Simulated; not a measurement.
# Molecular dynamics, with input and output: C2H9InSi (part 1 of 2)

System: C2H9InSi, SMILES [CH3][In]([CH3])[SiH3].
Method: RKS BLYP-d3bj/def2-SVP.

The geometry comes from this level: PBE0-D4/def2-TZVP.

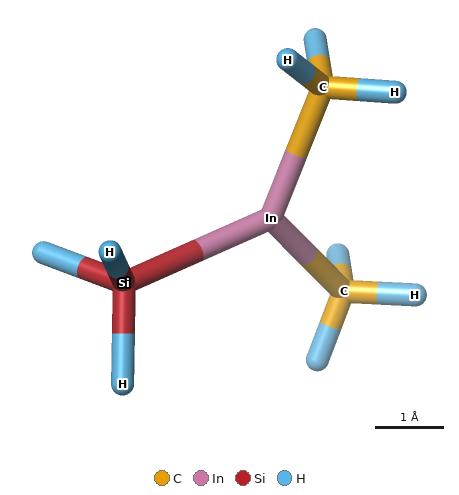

The input geometry (stick view, seen at a tilt). Sticks mark near contacts.

## The input
```yaml
crystal:
  periodic: [false, false, false]
  atoms:
    - {symbol: C, position_ang: [-0.330763, 2.138091, -0.550791]}
    - {symbol: In, position_ang: [0.085946, 0.098017, 0.034860]}
    - {symbol: C, position_ang: [1.599348, -0.211391, 1.549006]}
    - {symbol: Si, position_ang: [-1.213390, -1.887769, -0.989839]}
    - {symbol: H, position_ang: [-1.010189, 2.191148, -1.401130]}
    - {symbol: H, position_ang: [-0.780777, 2.671588, 0.290585]}
    - {symbol: H, position_ang: [0.600242, 2.649835, -0.805134]}
    - {symbol: H, position_ang: [1.841399, -1.265971, 1.678656]}
    - {symbol: H, position_ang: [1.242516, 0.185148, 2.503238]}
    - {symbol: H, position_ang: [2.508163, 0.334028, 1.284792]}
    - {symbol: H, position_ang: [-1.681946, -1.617104, -2.379264]}
    - {symbol: H, position_ang: [-2.429081, -2.176337, -0.172065]}
    - {symbol: H, position_ang: [-0.410968, -3.143983, -1.028213]}
basis:
  gaussian: {orbitals: def2-SVP}
hamiltonian: {xc: {name: BLYP}, dispersion: d3bj}
md: {timestep: 2 fs, n_steps: 50, ensemble: nve, temperature: 1000, initial_velocities: maxwell_boltzmann, seed: 446}
```

Run on 4 threads of AMD EPYC, 15 GiB of memory available, shared host.

Command:
```bash
dft run in.yaml --threads 4 --pin off --events-out ev --progress --plain --max-ram 10444MiB
```

## What the program printed
```
Functional definition: BLYP
  name "BLYP"
  cite "Becke, Phys. Rev. A 38, 3098 (1988) doi:10.1103/PhysRevA.38.3098"
  cite "Lee, Yang & Parr, Phys. Rev. B 37, 785 (1988) doi:10.1103/PhysRevB.37.785"
  parameter beta = 0.0042
  parameter a = 0.04918
  parameter b = 0.132
  parameter c = 0.2533
  parameter d = 0.349
  exchange = b88_x(beta = beta)
  correlation = lyp_c(a = a, b = b, c = c, d = d)
1350 factors; their error is unknown
mean field evaluation 1: about -15245.9335 eV, gradient 8.4e1 eV
mean field evaluation 2: about -15193.8643 eV, gradient 1.3e2 eV
mean field evaluation 4: about -15263.7800 eV, gradient 1.2e1 eV
mean field evaluation 8: about -15264.3714 eV, gradient 1.7e-1 eV
mean field evaluation 16: about -15264.3147 eV, gradient 1.9e-4 eV
mean field -15264.31466758 eV, -560.9532175095 hartree, gradient 4.3e-5 eV, S^2 0.000000; 0 other end points of the search recorded, 0 dependent functions left out
the calculation of the forces begins
reference -15264.31506515 eV, -560.9532321198 hartree; 28, 28 occupied and 89, 89 virtual orbitals, 1350 factors
md step     0: t =     0.00 fs  T =  1000.0 K  F+E_penalty+E_count = -15264.85003969 eV  E_kin = 1.421860 eV  conserved = -15263.42817970 eV  (27 SCF iters)
these checks for a lower state are left out or cut short: starts, cluster_reference, orbital_swaps, neighbouring_geometries, increment
1350 factors; their error is unknown
mean field -15263.95327057 eV, -560.9399364142 hartree, gradient 1.8e-5 eV, S^2 0.000000; 0 other end points of the search recorded, 0 dependent functions left out
the calculation of the forces begins
reference -15263.95367025 eV, -560.9399511021 hartree; 28, 28 occupied and 89, 89 virtual orbitals, 1350 factors
md step     1: t =     2.00 fs  T =   842.8 K  F+E_penalty+E_count = -15264.48636986 eV  E_kin = 1.198320 eV  conserved = -15263.28804944 eV  (28 SCF iters, 5 dispersion substeps)
[... from here on the SCF iterations and repeated set-up lines of each step are left out, up to the last step ...]
md step     2: t =     4.00 fs  T =   793.3 K  F+E_penalty+E_count = -15264.50845051 eV  E_kin = 1.127907 eV  conserved = -15263.38054338 eV  (30 SCF iters, 5 dispersion substeps)
md step     3: t =     6.00 fs  T =   619.0 K  F+E_penalty+E_count = -15264.21560176 eV  E_kin = 0.880177 eV  conserved = -15263.33542452 eV  (30 SCF iters, 5 dispersion substeps)
md step     4: t =     8.00 fs  T =   552.2 K  F+E_penalty+E_count = -15264.09107058 eV  E_kin = 0.785201 eV  conserved = -15263.30586969 eV  (29 SCF iters, 5 dispersion substeps)
md step     5: t =    10.00 fs  T =   715.2 K  F+E_penalty+E_count = -15264.41981773 eV  E_kin = 1.016867 eV  conserved = -15263.40295094 eV  (30 SCF iters, 5 dispersion substeps)
md step     6: t =    12.00 fs  T =   557.4 K  F+E_penalty+E_count = -15264.09681450 eV  E_kin = 0.792567 eV  conserved = -15263.30424799 eV  (29 SCF iters, 5 dispersion substeps)
md step     7: t =    14.00 fs  T =   601.3 K  F+E_penalty+E_count = -15264.25658700 eV  E_kin = 0.854986 eV  conserved = -15263.40160116 eV  (29 SCF iters, 5 dispersion substeps)
md step     8: t =    16.00 fs  T =   596.8 K  F+E_penalty+E_count = -15264.22515539 eV  E_kin = 0.848496 eV  conserved = -15263.37665969 eV  (29 SCF iters, 5 dispersion substeps)
md step     9: t =    18.00 fs  T =   442.3 K  F+E_penalty+E_count = -15263.95176566 eV  E_kin = 0.628861 eV  conserved = -15263.32290433 eV  (30 SCF iters, 5 dispersion substeps)
md step    10: t =    20.00 fs  T =   589.6 K  F+E_penalty+E_count = -15264.20255101 eV  E_kin = 0.838298 eV  conserved = -15263.36425275 eV  (30 SCF iters, 5 dispersion substeps)
md step    11: t =    22.00 fs  T =   718.1 K  F+E_penalty+E_count = -15264.42600136 eV  E_kin = 1.020992 eV  conserved = -15263.40500933 eV  (29 SCF iters, 5 dispersion substeps)
md step    12: t =    24.00 fs  T =   662.2 K  F+E_penalty+E_count = -15264.24665405 eV  E_kin = 0.941496 eV  conserved = -15263.30515775 eV  (30 SCF iters, 5 dispersion substeps)
md step    13: t =    26.00 fs  T =   760.1 K  F+E_penalty+E_count = -15264.50401948 eV  E_kin = 1.080767 eV  conserved = -15263.42325277 eV  (30 SCF iters, 5 dispersion substeps)
md step    14: t =    28.00 fs  T =   544.6 K  F+E_penalty+E_count = -15264.11488096 eV  E_kin = 0.774413 eV  conserved = -15263.34046838 eV  (29 SCF iters, 5 dispersion substeps)
md step    15: t =    30.00 fs  T =   489.5 K  F+E_penalty+E_count = -15264.03626577 eV  E_kin = 0.695945 eV  conserved = -15263.34032109 eV  (31 SCF iters, 5 dispersion substeps)
md step    16: t =    32.00 fs  T =   624.8 K  F+E_penalty+E_count = -15264.30193650 eV  E_kin = 0.888360 eV  conserved = -15263.41357675 eV  (30 SCF iters, 5 dispersion substeps)
md step    17: t =    34.00 fs  T =   497.0 K  F+E_penalty+E_count = -15264.00719773 eV  E_kin = 0.706679 eV  conserved = -15263.30051906 eV  (28 SCF iters, 5 dispersion substeps)
md step    18: t =    36.00 fs  T =   613.5 K  F+E_penalty+E_count = -15264.31686313 eV  E_kin = 0.872379 eV  conserved = -15263.44448413 eV  (31 SCF iters, 5 dispersion substeps)
md step    19: t =    38.00 fs  T =   521.5 K  F+E_penalty+E_count = -15264.11918546 eV  E_kin = 0.741542 eV  conserved = -15263.37764328 eV  (29 SCF iters, 5 dispersion substeps)
md step    20: t =    40.00 fs  T =   395.8 K  F+E_penalty+E_count = -15263.91873611 eV  E_kin = 0.562722 eV  conserved = -15263.35601374 eV  (30 SCF iters, 5 dispersion substeps)
md step    21: t =    42.00 fs  T =   492.7 K  F+E_penalty+E_count = -15264.10009952 eV  E_kin = 0.700529 eV  conserved = -15263.39957004 eV  (30 SCF iters, 5 dispersion substeps)
md step    22: t =    44.00 fs  T =   478.5 K  F+E_penalty+E_count = -15264.04989270 eV  E_kin = 0.680338 eV  conserved = -15263.36955507 eV  (30 SCF iters, 5 dispersion substeps)
md step    23: t =    46.00 fs  T =   661.9 K  F+E_penalty+E_count = -15264.35944006 eV  E_kin = 0.941194 eV  conserved = -15263.41824646 eV  (30 SCF iters, 5 dispersion substeps)
md step    24: t =    48.00 fs  T =   761.3 K  F+E_penalty+E_count = -15264.49831945 eV  E_kin = 1.082491 eV  conserved = -15263.41582833 eV  (30 SCF iters, 5 dispersion substeps)
md step    25: t =    50.00 fs  T =   584.2 K  F+E_penalty+E_count = -15264.19605233 eV  E_kin = 0.830656 eV  conserved = -15263.36539598 eV  (30 SCF iters, 5 dispersion substeps)
md step    26: t =    52.00 fs  T =   575.2 K  F+E_penalty+E_count = -15264.20004141 eV  E_kin = 0.817834 eV  conserved = -15263.38220769 eV  (30 SCF iters, 5 dispersion substeps)
md step    27: t =    54.00 fs  T =   579.2 K  F+E_penalty+E_count = -15264.25367611 eV  E_kin = 0.823558 eV  conserved = -15263.43011807 eV  (30 SCF iters, 5 dispersion substeps)
md step    28: t =    56.00 fs  T =   496.3 K  F+E_penalty+E_count = -15264.00773391 eV  E_kin = 0.705661 eV  conserved = -15263.30207254 eV  (29 SCF iters, 5 dispersion substeps)
md step    29: t =    58.00 fs  T =   663.4 K  F+E_penalty+E_count = -15264.36667477 eV  E_kin = 0.943261 eV  conserved = -15263.42341424 eV  (29 SCF iters, 5 dispersion substeps)
md step    30: t =    60.00 fs  T =   597.3 K  F+E_penalty+E_count = -15264.21410763 eV  E_kin = 0.849343 eV  conserved = -15263.36476441 eV  (30 SCF iters, 5 dispersion substeps)
md step    31: t =    62.00 fs  T =   526.1 K  F+E_penalty+E_count = -15264.12224183 eV  E_kin = 0.748078 eV  conserved = -15263.37416404 eV  (30 SCF iters, 5 dispersion substeps)
md step    32: t =    64.00 fs  T =   456.6 K  F+E_penalty+E_count = -15264.04583714 eV  E_kin = 0.649223 eV  conserved = -15263.39661438 eV  (30 SCF iters, 5 dispersion substeps)
md step    33: t =    66.00 fs  T =   266.1 K  F+E_penalty+E_count = -15263.70918105 eV  E_kin = 0.378420 eV  conserved = -15263.33076128 eV  (30 SCF iters, 5 dispersion substeps)
md step    34: t =    68.00 fs  T =   323.5 K  F+E_penalty+E_count = -15263.88496411 eV  E_kin = 0.459934 eV  conserved = -15263.42503017 eV  (29 SCF iters, 5 dispersion substeps)
md step    35: t =    70.00 fs  T =   413.5 K  F+E_penalty+E_count = -15263.96200899 eV  E_kin = 0.587875 eV  conserved = -15263.37413387 eV  (30 SCF iters, 5 dispersion substeps)
md step    36: t =    72.00 fs  T =   481.6 K  F+E_penalty+E_count = -15264.07723074 eV  E_kin = 0.684792 eV  conserved = -15263.39243878 eV  (30 SCF iters, 5 dispersion substeps)
md step    37: t =    74.00 fs  T =   531.0 K  F+E_penalty+E_count = -15264.12829597 eV  E_kin = 0.755028 eV  conserved = -15263.37326804 eV  (29 SCF iters, 5 dispersion substeps)
md step    38: t =    76.00 fs  T =   549.4 K  F+E_penalty+E_count = -15264.20485405 eV  E_kin = 0.781140 eV  conserved = -15263.42371450 eV  (29 SCF iters, 5 dispersion substeps)
md step    39: t =    78.00 fs  T =   455.1 K  F+E_penalty+E_count = -15264.01038193 eV  E_kin = 0.647053 eV  conserved = -15263.36332853 eV  (30 SCF iters, 5 dispersion substeps)
md step    40: t =    80.00 fs  T =   448.0 K  F+E_penalty+E_count = -15263.97630292 eV  E_kin = 0.637047 eV  conserved = -15263.33925592 eV  (30 SCF iters, 5 dispersion substeps)
md step    41: t =    82.00 fs  T =   503.3 K  F+E_penalty+E_count = -15264.10640844 eV  E_kin = 0.715613 eV  conserved = -15263.39079514 eV  (30 SCF iters, 5 dispersion substeps)
md step    42: t =    84.00 fs  T =   529.5 K  F+E_penalty+E_count = -15264.10110408 eV  E_kin = 0.752936 eV  conserved = -15263.34816828 eV  (29 SCF iters, 5 dispersion substeps)
md step    43: t =    86.00 fs  T =   619.0 K  F+E_penalty+E_count = -15264.28847277 eV  E_kin = 0.880091 eV  conserved = -15263.40838142 eV  (30 SCF iters, 5 dispersion substeps)
md step    44: t =    88.00 fs  T =   561.7 K  F+E_penalty+E_count = -15264.13574865 eV  E_kin = 0.798667 eV  conserved = -15263.33708116 eV  (29 SCF iters, 5 dispersion substeps)
md step    45: t =    90.00 fs  T =   477.3 K  F+E_penalty+E_count = -15264.08084169 eV  E_kin = 0.678645 eV  conserved = -15263.40219654 eV  (29 SCF iters, 5 dispersion substeps)
md step    46: t =    92.00 fs  T =   362.0 K  F+E_penalty+E_count = -15263.86763350 eV  E_kin = 0.514770 eV  conserved = -15263.35286333 eV  (30 SCF iters, 5 dispersion substeps)
md step    47: t =    94.00 fs  T =   391.6 K  F+E_penalty+E_count = -15263.91333866 eV  E_kin = 0.556747 eV  conserved = -15263.35659122 eV  (30 SCF iters, 5 dispersion substeps)
md step    48: t =    96.00 fs  T =   449.4 K  F+E_penalty+E_count = -15264.00496150 eV  E_kin = 0.638980 eV  conserved = -15263.36598190 eV  (31 SCF iters, 5 dispersion substeps)
md step    49: t =    98.00 fs  T =   519.2 K  F+E_penalty+E_count = -15264.08187072 eV  E_kin = 0.738260 eV  conserved = -15263.34361107 eV  (31 SCF iters, 5 dispersion substeps)
these checks for a lower state are left out or cut short: starts, cluster_reference, orbital_swaps, neighbouring_geometries, increment
1350 factors; their error is unknown
mean field -15263.70603830 eV, -560.9308507961 hartree, gradient 1.7e-5 eV, S^2 0.000000; 0 other end points of the search recorded, 0 dependent functions left out
the calculation of the forces begins
reference -15263.70644304 eV, -560.9308656699 hartree; 28, 28 occupied and 89, 89 virtual orbitals, 1350 factors
1350 factors; their error is unknown
mean field evaluation 416: about -15261.5446 eV, gradient 2.3e1 eV
mean field -15263.70603830 eV, -560.9308507961 hartree, gradient 1.7e-5 eV, S^2 0.000000; 1 other end points of the search recorded, 0 dependent functions left out
the calculation of the forces begins
reference -15263.70644304 eV, -560.9308656699 hartree; 28, 28 occupied and 89, 89 virtual orbitals, 1350 factors
md step    50: t =   100.00 fs  T =   569.1 K  F+E_penalty+E_count = -15264.24056482 eV  E_kin = 0.809221 eV  conserved = -15263.43134397 eV  (30 SCF iters, 5 dispersion substeps)
```

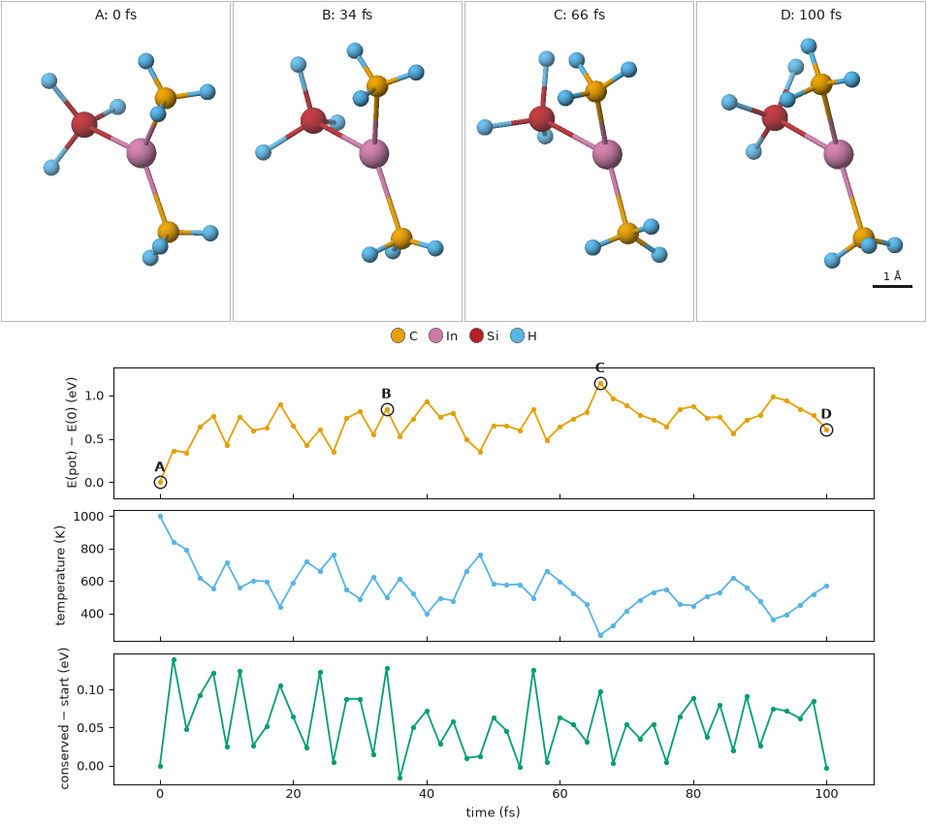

Frames of the molecular dynamics (ball-and-stick, seen at a tilt) above the curves, on which the letters mark them. The trajectory kept here has 51 frames over 100 fs. The temperature starts at 1000 K, ranges from 266 to 1000 K and averages 497 K over the second half. The potential energy ends 0.609 eV above its first value. The conserved quantity stays within 0.16 eV. After an unweighted best fit of the last frame on the first, the root-mean-square displacement is 1.29 Å, and H11 has moved furthest (2.47 Å).

```
Total energy: -15264.24096956 eV, -560.9505091571 hartree
Atom 0 at    -0.133256     2.405432    -0.682410 Å, force    -0.313577    -2.149275     0.040047 eV/Å
Atom 1 at    -0.036648     0.211959     0.086973 Å, force     0.854676    -0.381380    -0.154156 eV/Å
Atom 2 at     1.714488    -0.860507     1.193774 Å, force     1.793039     1.920597    -0.078105 eV/Å
Atom 3 at    -0.951031    -2.095546    -0.926781 Å, force     0.004257    -0.094859    -0.050096 eV/Å
Atom 4 at    -1.100832     2.718135    -0.341634 Å, force    -0.747732     0.892031     0.784259 eV/Å
Atom 5 at     0.728497     3.016528    -0.496024 Å, force     0.638236     0.666648     0.499249 eV/Å
Atom 6 at    -0.288585     2.244716    -1.741632 Å, force     0.210571    -0.165540    -0.955788 eV/Å
Atom 7 at     1.677539    -1.919237     1.495500 Å, force    -0.484629    -0.090720     0.105671 eV/Å
Atom 8 at     2.188159    -0.215522     2.030621 Å, force    -0.815620    -0.831441    -0.619304 eV/Å
Atom 9 at     2.568559    -0.798807     0.417988 Å, force    -0.952595    -0.133349     0.390692 eV/Å
Atom 10 at     0.403807    -2.690631    -1.360995 Å, force    -0.476156     0.157075     0.059692 eV/Å
Atom 11 at    -1.908357    -2.158019    -2.119034 Å, force     0.215019    -0.051313     0.329458 eV/Å
Atom 12 at    -1.460418    -3.009379     0.194847 Å, force     0.074510     0.261527    -0.351619 eV/Å
Dipole moment:    -0.058165     0.378264     0.053639 e Å
```

## Trajectory as extended XYZ (Å, eV, eV/Å), 16 of the 51 frames kept, from step=0 to step=50
```
13
Properties=species:S:1:pos:R:3:forces:R:3 step=0 time_fs=0.0 energy=-15264.85004 temperature=1000.0
C    -0.3308    2.1381   -0.5508   -0.0201   0.0280  -0.0401
In    0.0859    0.0980    0.0349   -0.1289  -0.2056  -0.1116
C     1.5993   -0.2114    1.5490    0.0343  -0.0363   0.0169
Si   -1.2134   -1.8878   -0.9898   -0.0009  -0.0274  -0.0306
H    -1.0102    2.1911   -1.4011   -0.3466   0.0309  -0.4320
H    -0.7808    2.6716    0.2906   -0.2255   0.2596   0.4263
H     0.6002    2.6498   -0.8051    0.4715   0.2517  -0.1244
H     1.8414   -1.2660    1.6787    0.1248  -0.5360   0.0696
H     1.2425    0.1851    2.5032   -0.1869   0.2004   0.4741
H     2.5082    0.3340    1.2848    0.4528   0.2780  -0.1374
H    -1.6819   -1.6171   -2.3793   -0.0896   0.0369  -0.2393
H    -2.4291   -2.1763   -0.1721   -0.2127  -0.0562   0.1367
H    -0.4110   -3.1440   -1.0282    0.1276  -0.2241  -0.0083
```

The run behind this (13 atoms in its input) took 32 s (wall time) on 4 threads of AMD EPYC 9R45. The machine was shared, so the time is rough. The program was a development build.
